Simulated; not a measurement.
**MgHSe (doublet): PBE, BLYP, r2SCAN, B97M-V, PBE0, B3LYP, wB97M-V over vertical spin and charge gaps, def2-QZVPP**

How well do these functionals follow the top wave-function level for MgHSe (doublet) over vertical spin and charge gaps?

Method: def2-QZVPP, all electrons in the functionals; program: unnamed code, Gaussian basis.

The runs, in order: PBE, BLYP, r2SCAN, B97M-V, PBE0, B3LYP, wB97M-V, at charge 0, doublet; charge 0, quartet; charge 1, singlet; charge 1, triplet.

8 further runs of the same task are left out: 8 set aside as unsound or not needed.

## (1) The geometry

The geometry is a PBE0/def2-TZVP stationary point (not a proven minimum). No spin-orbit coupling is included. The filled d shell of Se may be among the frozen orbitals whatever the setting's name suggests; the logs give the count.

3 atoms, charge 0, spin multiplicity 2.

Atoms are counted from 1 here; the program's logs count them from 0.

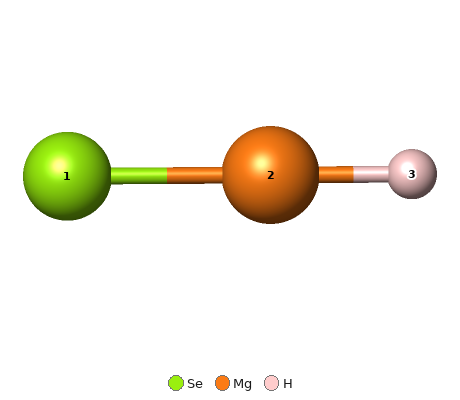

The geometry (selenium green, magnesium orange, hydrogen pink); atoms are numbered from 1 in the order of the file.

No dispersion term is added; B97M-V, wB97M-V hold VV10 nonlocal correlation. B3LYP takes the VWN-RPA correlation.

The geometry shown and the zero of energy belong to the point charge 0, doublet. The yardstick, RCCSD(T), and other wave-function levels (R restricted, U unrestricted, valence and pair active spaces) come from earlier runs.

## (2) PBE, charge 0, doublet

in.yaml reads:

```yaml
crystal:
  periodic: [false, false, false]
  atoms:
    - {symbol: Se, position_ang: [0.000000, 0.000000, 2.187600]}
    - {symbol: Mg, position_ang: [0.000000, 0.000000, -0.246500]}
    - {symbol: H, position_ang: [0.000000, 0.000000, -1.941100]}
basis:
  gaussian: {orbitals: "def2-QZVPP.json"}
magnetization: {spin_polarized: true, initial_magnetization: 1}
hamiltonian: {xc: {name: PBE}}
output: {orbitals: {seedname: orbitals}}
```

Started as:

```console
> dft run in.yaml --threads 1 --pin off --events-out ev --progress --plain --max-ram 2393MiB
```

The program printed:

```text
Functional definition: PBE
  name "PBE"
  cite "Perdew, Burke & Ernzerhof, Phys. Rev. Lett. 77, 3865 (1996) doi:10.1103/PhysRevLett.77.3865"
  parent pbe
  parameter kappa = 0.804
  parameter beta = 0.06672455060314922
  exchange = pbe_x(kappa = kappa, mu = beta*pi^2/3)
  correlation = pbe_c(beta = beta)
934 factors; their error is unknown
mean field evaluation 1: about -70796.8859 eV, gradient 1.5e1 eV
mean field evaluation 2: about -70796.2039 eV, gradient 1.7e1 eV
mean field evaluation 4: about -70798.5239 eV, gradient 1.5e0 eV
mean field evaluation 8: about -70798.5333 eV, gradient 1.1e-1 eV
mean field evaluation 16: about -70798.3036 eV, gradient 6.1e0 eV
mean field evaluation 32: about -70797.6381 eV, gradient 9.1e-1 eV
mean field -70798.53332042 eV, -2601.7981105560 hartree, gradient 3.9e-5 eV, S^2 0.753261; 6 other end points of the search recorded, 0 dependent functions left out
reference -70798.53336473 eV, -2601.7981121842 hartree; 24, 23 occupied and 158, 159 virtual orbitals, 934 factors
Total energy: -70798.53336473 eV, -2601.7981121842 hartree
```

Run time: 16 s. Hardware: 1 thread of Arm Neoverse V1, shared host; peak memory 0.36 GiB.

From the report: ⟨S²⟩ of the determinant 0.753 (pure doublet: 0.75).

## (3) PBE, charge 0, quartet

Changes to in.yaml since step 2:

```diff
@@ -8,3 +8,3 @@
   gaussian: {orbitals: "def2-QZVPP.json"}
-magnetization: {spin_polarized: true, initial_magnetization: 1}
+magnetization: {spin_polarized: true, initial_magnetization: 3}
 hamiltonian: {xc: {name: PBE}}
```

Launched as before.

The program printed, cut to the lines that bear on the results:

```text
Functional definition: PBE
  name "PBE"
  cite "Perdew, Burke & Ernzerhof, Phys. Rev. Lett. 77, 3865 (1996) doi:10.1103/PhysRevLett.77.3865"
  parent pbe
[...]
934 factors; their error is unknown
[...]
mean field -70794.47895711 eV, -2601.6491154525 hartree, gradient 1.4e-5 eV, S^2 3.754121; 16 other end points of the search recorded, 0 dependent functions left out
reference -70794.47900219 eV, -2601.6491171090 hartree; 25, 22 occupied and 157, 160 virtual orbitals, 934 factors
Total energy: -70794.47900219 eV, -2601.6491171090 hartree
```

It took 63 s on 1 thread of Arm Neoverse V1, shared host; peak memory 0.42 GiB.

From the report: ⟨S²⟩ of the determinant 3.754 (pure quartet: 3.75).

From charge 0, doublet: +93.5 kcal/mol.

## (4) PBE, charge 1, singlet

Changes to in.yaml since step 3:

```diff
@@ -8,3 +8,4 @@
   gaussian: {orbitals: "def2-QZVPP.json"}
-magnetization: {spin_polarized: true, initial_magnetization: 3}
+total_charge: 1
+magnetization: {spin_polarized: true, initial_magnetization: 0}
 hamiltonian: {xc: {name: PBE}}
```

Launched as before.

The program printed, cut to the lines that bear on the results:

```text
Functional definition: PBE
  name "PBE"
  cite "Perdew, Burke & Ernzerhof, Phys. Rev. Lett. 77, 3865 (1996) doi:10.1103/PhysRevLett.77.3865"
  parent pbe
[...]
934 factors; their error is unknown
[...]
mean field -70789.39691476 eV, -2601.4623538407 hartree, gradient 1.3e-5 eV, S^2 1.008069; 14 other end points of the search recorded, 0 dependent functions left out
reference -70789.39695375 eV, -2601.4623552736 hartree; 23, 23 occupied and 159, 159 virtual orbitals, 934 factors
Total energy: -70789.39695375 eV, -2601.4623552736 hartree
```

Wall time 62 s (1 thread of Arm Neoverse V1, shared host); peak memory 0.43 GiB.

From the report: ⟨S²⟩ of the determinant 1.008 (pure singlet: 0.00). The determinant is far from a pure spin state, so its energy mixes those of several spin states (harmless only where they are near-degenerate, as at dissociation).

From charge 0, doublet: +210.7 kcal/mol.

## (5) PBE, charge 1, triplet

Changes to in.yaml since step 4:

```diff
@@ -9,3 +9,3 @@
 total_charge: 1
-magnetization: {spin_polarized: true, initial_magnetization: 0}
+magnetization: {spin_polarized: true, initial_magnetization: 2}
 hamiltonian: {xc: {name: PBE}}
```

The command is unchanged.

The program printed, cut to the lines that bear on the results:

```text
Functional definition: PBE
  name "PBE"
  cite "Perdew, Burke & Ernzerhof, Phys. Rev. Lett. 77, 3865 (1996) doi:10.1103/PhysRevLett.77.3865"
  parent pbe
[...]
934 factors; their error is unknown
[...]
mean field -70789.66751165 eV, -2601.4722980931 hartree, gradient 3.8e-5 eV, S^2 2.005218; 15 other end points of the search recorded, 0 dependent functions left out
reference -70789.66755200 eV, -2601.4722995759 hartree; 24, 22 occupied and 158, 160 virtual orbitals, 934 factors
Total energy: -70789.66755200 eV, -2601.4722995759 hartree
```

Wall time 45 s (1 thread of Arm Neoverse V1, shared host); peak memory 0.4 GiB.

From the report: ⟨S²⟩ of the determinant 2.005 (pure triplet: 2.00).

From charge 0, doublet: +204.5 kcal/mol.

## (6) BLYP, charge 0, doublet

Changes to in.yaml since step 5:

```diff
@@ -8,5 +8,3 @@
   gaussian: {orbitals: "def2-QZVPP.json"}
-total_charge: 1
-magnetization: {spin_polarized: true, initial_magnetization: 2}
-hamiltonian: {xc: {name: PBE}}
-output: {orbitals: {seedname: orbitals}}
+magnetization: {spin_polarized: true, initial_magnetization: 1}
+hamiltonian: {xc: {name: BLYP}}
```

Launched as before.

The program printed:

```text
Functional definition: BLYP
  name "BLYP"
  cite "Becke, Phys. Rev. A 38, 3098 (1988) doi:10.1103/PhysRevA.38.3098"
  cite "Lee, Yang & Parr, Phys. Rev. B 37, 785 (1988) doi:10.1103/PhysRevB.37.785"
  parameter beta = 0.0042
  parameter a = 0.04918
  parameter b = 0.132
  parameter c = 0.2533
  parameter d = 0.349
  exchange = b88_x(beta = beta)
  correlation = lyp_c(a = a, b = b, c = c, d = d)
934 factors; their error is unknown
mean field evaluation 1: about -70811.1972 eV, gradient 1.6e1 eV
mean field evaluation 2: about -70810.0788 eV, gradient 1.9e1 eV
mean field evaluation 4: about -70813.0849 eV, gradient 1.5e0 eV
mean field evaluation 8: about -70813.0923 eV, gradient 9.6e-2 eV
mean field evaluation 16: about -70813.0923 eV, gradient 9.6e-6 eV
mean field evaluation 32: about -70813.0923 eV, gradient 1.1e-3 eV
mean field -70813.09228496 eV, -2602.3331426344 hartree, gradient 9.7e-6 eV, S^2 0.752406; 6 other end points of the search recorded, 0 dependent functions left out
reference -70813.09257868 eV, -2602.3331534283 hartree; 24, 23 occupied and 158, 159 virtual orbitals, 934 factors
Total energy: -70813.09257868 eV, -2602.3331534283 hartree
```

Run time: 18 s. Hardware: 1 thread of Arm Neoverse V1, shared host; peak memory 0.36 GiB.

From the report: ⟨S²⟩ of the determinant 0.752 (pure doublet: 0.75).

## (7) BLYP, charge 0, quartet

Changes to in.yaml since step 6:

```diff
@@ -8,3 +8,3 @@
   gaussian: {orbitals: "def2-QZVPP.json"}
-magnetization: {spin_polarized: true, initial_magnetization: 1}
+magnetization: {spin_polarized: true, initial_magnetization: 3}
 hamiltonian: {xc: {name: BLYP}}
```

Launched as before.

The program printed, cut to the lines that bear on the results:

```text
Functional definition: BLYP
  name "BLYP"
  cite "Becke, Phys. Rev. A 38, 3098 (1988) doi:10.1103/PhysRevA.38.3098"
  cite "Lee, Yang & Parr, Phys. Rev. B 37, 785 (1988) doi:10.1103/PhysRevB.37.785"
[...]
934 factors; their error is unknown
[...]
mean field -70809.01290079 eV, -2602.1832280314 hartree, gradient 2.3e-5 eV, S^2 3.754462; 15 other end points of the search recorded, 0 dependent functions left out
reference -70809.01317831 eV, -2602.1832382300 hartree; 25, 22 occupied and 157, 160 virtual orbitals, 934 factors
Total energy: -70809.01317831 eV, -2602.1832382300 hartree
```

Run time: 64 s. Hardware: 1 thread of Arm Neoverse V1, shared host; peak memory 0.42 GiB.

From the report: ⟨S²⟩ of the determinant 3.754 (pure quartet: 3.75).

From charge 0, doublet: +94.1 kcal/mol.

## (8) BLYP, charge 1, singlet

Changes to in.yaml since step 7:

```diff
@@ -8,3 +8,4 @@
   gaussian: {orbitals: "def2-QZVPP.json"}
-magnetization: {spin_polarized: true, initial_magnetization: 3}
+total_charge: 1
+magnetization: {spin_polarized: true, initial_magnetization: 0}
 hamiltonian: {xc: {name: BLYP}}
```

Launched as before.

The program printed, cut to the lines that bear on the results:

```text
Functional definition: BLYP
  name "BLYP"
  cite "Becke, Phys. Rev. A 38, 3098 (1988) doi:10.1103/PhysRevA.38.3098"
  cite "Lee, Yang & Parr, Phys. Rev. B 37, 785 (1988) doi:10.1103/PhysRevB.37.785"
[...]
934 factors; their error is unknown
[...]
mean field -70804.09423767 eV, -2602.0024704957 hartree, gradient 1.8e-5 eV, S^2 1.007701; 15 other end points of the search recorded, 0 dependent functions left out
reference -70804.09452950 eV, -2602.0024812202 hartree; 23, 23 occupied and 159, 159 virtual orbitals, 934 factors
Total energy: -70804.09452950 eV, -2602.0024812202 hartree
```

Run time: 66 s. Hardware: 1 thread of Arm Neoverse V1, shared host; peak memory 0.43 GiB.

From the report: ⟨S²⟩ of the determinant 1.008 (pure singlet: 0.00). The determinant is far from a pure spin state, so its energy mixes those of several spin states (harmless only where they are near-degenerate, as at dissociation).

From charge 0, doublet: +207.5 kcal/mol.

## (9) BLYP, charge 1, triplet

Changes to in.yaml since step 8:

```diff
@@ -9,3 +9,3 @@
 total_charge: 1
-magnetization: {spin_polarized: true, initial_magnetization: 0}
+magnetization: {spin_polarized: true, initial_magnetization: 2}
 hamiltonian: {xc: {name: BLYP}}
```

Launched as before.

The program printed, cut to the lines that bear on the results:

```text
Functional definition: BLYP
  name "BLYP"
  cite "Becke, Phys. Rev. A 38, 3098 (1988) doi:10.1103/PhysRevA.38.3098"
  cite "Lee, Yang & Parr, Phys. Rev. B 37, 785 (1988) doi:10.1103/PhysRevB.37.785"
[...]
934 factors; their error is unknown
[...]
mean field -70804.31401843 eV, -2602.0105472897 hartree, gradient 2.6e-5 eV, S^2 2.005453; 15 other end points of the search recorded, 0 dependent functions left out
reference -70804.31431356 eV, -2602.0105581355 hartree; 24, 22 occupied and 158, 160 virtual orbitals, 934 factors
Total energy: -70804.31431356 eV, -2602.0105581355 hartree
```

Wall time 48 s (1 thread of Arm Neoverse V1, shared host); peak memory 0.4 GiB.

From the report: ⟨S²⟩ of the determinant 2.005 (pure triplet: 2.00).

From charge 0, doublet: +202.4 kcal/mol.

## (10) r2SCAN, charge 0, doublet

Changes to in.yaml since step 9:

```diff
@@ -8,4 +8,3 @@
   gaussian: {orbitals: "def2-QZVPP.json"}
-total_charge: 1
-magnetization: {spin_polarized: true, initial_magnetization: 2}
-hamiltonian: {xc: {name: BLYP}}
+magnetization: {spin_polarized: true, initial_magnetization: 1}
+hamiltonian: {xc: {name: r2SCAN}}
```

Launched as before.

The program printed, cut to the lines that bear on the results:

```text
Functional definition: r2SCAN
  name "r2SCAN"
  cite "Furness, Kaplan, Ning, Perdew & Sun, J. Phys. Chem. Lett. 11, 8208 (2020) doi:10.1021/acs.jpclett.0c02405"
  cite "Furness, Kaplan, Ning, Perdew & Sun, J. Phys. Chem. Lett. 11, 9248 (2020) doi:10.1021/acs.jpclett.0c03077"
  parent r2scan
[...]
934 factors; their error is unknown
[...]
mean field -70810.72546541 eV, -2602.2461636204 hartree, gradient 4.0e-5 eV, S^2 0.755815; 5 other end points of the search recorded, 0 dependent functions left out
reference -70810.72548428 eV, -2602.2461643135 hartree; 24, 23 occupied and 158, 159 virtual orbitals, 934 factors
Total energy: -70810.72548428 eV, -2602.2461643135 hartree
```

Wall time 40 s (1 thread of Arm Neoverse V1, shared host); peak memory 0.4 GiB.

From the report: ⟨S²⟩ of the determinant 0.756 (pure doublet: 0.75).

## (11) r2SCAN, charge 0, quartet

Changes to in.yaml since step 10:

```diff
@@ -8,3 +8,3 @@
   gaussian: {orbitals: "def2-QZVPP.json"}
-magnetization: {spin_polarized: true, initial_magnetization: 1}
+magnetization: {spin_polarized: true, initial_magnetization: 3}
 hamiltonian: {xc: {name: r2SCAN}}
```

The command is unchanged.

The program printed, cut to the lines that bear on the results:

```text
Functional definition: r2SCAN
  name "r2SCAN"
  cite "Furness, Kaplan, Ning, Perdew & Sun, J. Phys. Chem. Lett. 11, 8208 (2020) doi:10.1021/acs.jpclett.0c02405"
  cite "Furness, Kaplan, Ning, Perdew & Sun, J. Phys. Chem. Lett. 11, 9248 (2020) doi:10.1021/acs.jpclett.0c03077"
  parent r2scan
[...]
934 factors; their error is unknown
[...]
mean field -70806.44179209 eV, -2602.0887415294 hartree, gradient 2.6e-5 eV, S^2 3.760563; 12 other end points of the search recorded, 0 dependent functions left out
reference -70806.44181569 eV, -2602.0887423967 hartree; 25, 22 occupied and 157, 160 virtual orbitals, 934 factors
Total energy: -70806.44181569 eV, -2602.0887423967 hartree
```

It took 2.3 min on 1 thread of Arm Neoverse V1, shared host; peak memory 0.47 GiB.

From the report: ⟨S²⟩ of the determinant 3.761 (pure quartet: 3.75).

From charge 0, doublet: +98.8 kcal/mol.

## (12) r2SCAN, charge 1, singlet

Changes to in.yaml since step 11:

```diff
@@ -8,3 +8,4 @@
   gaussian: {orbitals: "def2-QZVPP.json"}
-magnetization: {spin_polarized: true, initial_magnetization: 3}
+total_charge: 1
+magnetization: {spin_polarized: true, initial_magnetization: 0}
 hamiltonian: {xc: {name: r2SCAN}}
```

Launched as before.

The program printed, cut to the lines that bear on the results:

```text
Functional definition: r2SCAN
  name "r2SCAN"
  cite "Furness, Kaplan, Ning, Perdew & Sun, J. Phys. Chem. Lett. 11, 8208 (2020) doi:10.1021/acs.jpclett.0c02405"
  cite "Furness, Kaplan, Ning, Perdew & Sun, J. Phys. Chem. Lett. 11, 9248 (2020) doi:10.1021/acs.jpclett.0c03077"
  parent r2scan
[...]
934 factors; their error is unknown
[...]
mean field -70801.48025527 eV, -2601.9064084140 hartree, gradient 2.6e-5 eV, S^2 1.016604; 18 other end points of the search recorded, 0 dependent functions left out
reference -70801.48027038 eV, -2601.9064089696 hartree; 23, 23 occupied and 159, 159 virtual orbitals, 934 factors
Total energy: -70801.48027038 eV, -2601.9064089696 hartree
```

Run time: 2.3 min. Hardware: 1 thread of Arm Neoverse V1, shared host; peak memory 0.47 GiB.

From the report: ⟨S²⟩ of the determinant 1.017 (pure singlet: 0.00). The determinant is far from a pure spin state, so its energy mixes those of several spin states (harmless only where they are near-degenerate, as at dissociation).

From charge 0, doublet: +213.2 kcal/mol.

## (13) r2SCAN, charge 1, triplet

Changes to in.yaml since step 12:

```diff
@@ -9,3 +9,3 @@
 total_charge: 1
-magnetization: {spin_polarized: true, initial_magnetization: 0}
+magnetization: {spin_polarized: true, initial_magnetization: 2}
 hamiltonian: {xc: {name: r2SCAN}}
```

Same command.

The program printed, cut to the lines that bear on the results:

```text
Functional definition: r2SCAN
  name "r2SCAN"
  cite "Furness, Kaplan, Ning, Perdew & Sun, J. Phys. Chem. Lett. 11, 8208 (2020) doi:10.1021/acs.jpclett.0c02405"
  cite "Furness, Kaplan, Ning, Perdew & Sun, J. Phys. Chem. Lett. 11, 9248 (2020) doi:10.1021/acs.jpclett.0c03077"
  parent r2scan
[...]
934 factors; their error is unknown
[...]
mean field -70801.74762524 eV, -2601.9162340792 hartree, gradient 2.5e-5 eV, S^2 2.009538; 13 other end points of the search recorded, 0 dependent functions left out
reference -70801.74764103 eV, -2601.9162346598 hartree; 24, 22 occupied and 158, 160 virtual orbitals, 934 factors
Total energy: -70801.74764103 eV, -2601.9162346598 hartree
```

Wall time 90 s (1 thread of Arm Neoverse V1, shared host); peak memory 0.45 GiB.

From the report: ⟨S²⟩ of the determinant 2.010 (pure triplet: 2.00).

From charge 0, doublet: +207.0 kcal/mol.

## (14) B97M-V, charge 0, doublet

Changes to in.yaml since step 13:

```diff
@@ -8,4 +8,3 @@
   gaussian: {orbitals: "def2-QZVPP.json"}
-total_charge: 1
-magnetization: {spin_polarized: true, initial_magnetization: 2}
-hamiltonian: {xc: {name: r2SCAN}}
+magnetization: {spin_polarized: true, initial_magnetization: 1}
+hamiltonian: {xc: {name: B97M-V}}
```

Launched as before.

The program printed, cut to the lines that bear on the results:

```text
Functional definition: B97M-V
  name "B97M-V"
  cite "Mardirossian & Head-Gordon, J. Chem. Phys. 142, 074111 (2015) doi:10.1063/1.4907719"
  cite "Becke, J. Chem. Phys. 107, 8554 (1997) doi:10.1063/1.475007"
  cite "Vydrov & Van Voorhis, J. Chem. Phys. 133, 244103 (2010) doi:10.1063/1.3521275"
  # Of w^i u^j: cxij and so on, Table III.
[...]
  gx(w, u) = cx00 + cx01*u + cx02*u^2 + (cx10 + cx11*u)*w
  gss(w, u) = css00 + css02*u^2 + css10*w + (css32*w^3 + css42*w^4)*u^2
  gos(w, u) = cos00 + cos01*u + cos03*u^3 + cos10*w + cos32*w^3*u^2
[...]
      + integral(e_c_pw_mod_opposite_spin*gos(b97_w_opposite, b97_u_opposite)) + vv10(b, c)
934 factors; their error is unknown
[...]
mean field -70798.75963568 eV, -2601.8064274885 hartree, gradient 3.1e-5 eV, S^2 0.755291; 5 other end points of the search recorded, 0 dependent functions left out
reference -70798.75970106 eV, -2601.8064298912 hartree; 24, 23 occupied and 158, 159 virtual orbitals, 934 factors
Total energy: -70798.75970106 eV, -2601.8064298912 hartree
```

Run time: 58 s. Hardware: 1 thread of Arm Neoverse V1, shared host; peak memory 0.48 GiB.

From the report: ⟨S²⟩ of the determinant 0.755 (pure doublet: 0.75).

## (15) B97M-V, charge 0, quartet

Changes to in.yaml since step 14:

```diff
@@ -8,3 +8,3 @@
   gaussian: {orbitals: "def2-QZVPP.json"}
-magnetization: {spin_polarized: true, initial_magnetization: 1}
+magnetization: {spin_polarized: true, initial_magnetization: 3}
 hamiltonian: {xc: {name: B97M-V}}
```

The command is unchanged.

The program printed, cut to the lines that bear on the results:

```text
Functional definition: B97M-V
  name "B97M-V"
  cite "Mardirossian & Head-Gordon, J. Chem. Phys. 142, 074111 (2015) doi:10.1063/1.4907719"
  cite "Becke, J. Chem. Phys. 107, 8554 (1997) doi:10.1063/1.475007"
  cite "Vydrov & Van Voorhis, J. Chem. Phys. 133, 244103 (2010) doi:10.1063/1.3521275"
  # Of w^i u^j: cxij and so on, Table III.
[...]
  gx(w, u) = cx00 + cx01*u + cx02*u^2 + (cx10 + cx11*u)*w
  gss(w, u) = css00 + css02*u^2 + css10*w + (css32*w^3 + css42*w^4)*u^2
  gos(w, u) = cos00 + cos01*u + cos03*u^3 + cos10*w + cos32*w^3*u^2
[...]
      + integral(e_c_pw_mod_opposite_spin*gos(b97_w_opposite, b97_u_opposite)) + vv10(b, c)
934 factors; their error is unknown
[...]
mean field -70794.53957463 eV, -2601.6513431053 hartree, gradient 3.3e-5 eV, S^2 3.756271; 18 other end points of the search recorded, 0 dependent functions left out
reference -70794.53964230 eV, -2601.6513455919 hartree; 25, 22 occupied and 157, 160 virtual orbitals, 934 factors
Total energy: -70794.53964230 eV, -2601.6513455919 hartree
```

It took 4.4 min on 1 thread of Arm Neoverse V1, shared host; peak memory 0.56 GiB.

From the report: ⟨S²⟩ of the determinant 3.756 (pure quartet: 3.75).

From charge 0, doublet: +97.3 kcal/mol.

## (16) B97M-V, charge 1, singlet

Changes to in.yaml since step 15:

```diff
@@ -8,3 +8,4 @@
   gaussian: {orbitals: "def2-QZVPP.json"}
-magnetization: {spin_polarized: true, initial_magnetization: 3}
+total_charge: 1
+magnetization: {spin_polarized: true, initial_magnetization: 0}
 hamiltonian: {xc: {name: B97M-V}}
```

Same command.

The program printed, cut to the lines that bear on the results:

```text
Functional definition: B97M-V
  name "B97M-V"
  cite "Mardirossian & Head-Gordon, J. Chem. Phys. 142, 074111 (2015) doi:10.1063/1.4907719"
  cite "Becke, J. Chem. Phys. 107, 8554 (1997) doi:10.1063/1.475007"
  cite "Vydrov & Van Voorhis, J. Chem. Phys. 133, 244103 (2010) doi:10.1063/1.3521275"
  # Of w^i u^j: cxij and so on, Table III.
[...]
  gx(w, u) = cx00 + cx01*u + cx02*u^2 + (cx10 + cx11*u)*w
  gss(w, u) = css00 + css02*u^2 + css10*w + (css32*w^3 + css42*w^4)*u^2
  gos(w, u) = cos00 + cos01*u + cos03*u^3 + cos10*w + cos32*w^3*u^2
[...]
      + integral(e_c_pw_mod_opposite_spin*gos(b97_w_opposite, b97_u_opposite)) + vv10(b, c)
934 factors; their error is unknown
[...]
mean field -70789.49375535 eV, -2601.4659126667 hartree, gradient 2.2e-5 eV, S^2 1.010346; 15 other end points of the search recorded, 0 dependent functions left out
reference -70789.49381348 eV, -2601.4659148029 hartree; 23, 23 occupied and 159, 159 virtual orbitals, 934 factors
Total energy: -70789.49381348 eV, -2601.4659148029 hartree
```

Run time: 3.6 min. Hardware: 1 thread of Arm Neoverse V1, shared host; peak memory 0.56 GiB.

From the report: ⟨S²⟩ of the determinant 1.010 (pure singlet: 0.00). The determinant is far from a pure spin state, so its energy mixes those of several spin states (harmless only where they are near-degenerate, as at dissociation).

From charge 0, doublet: +213.7 kcal/mol.

(Continued in part 2 of 2.)
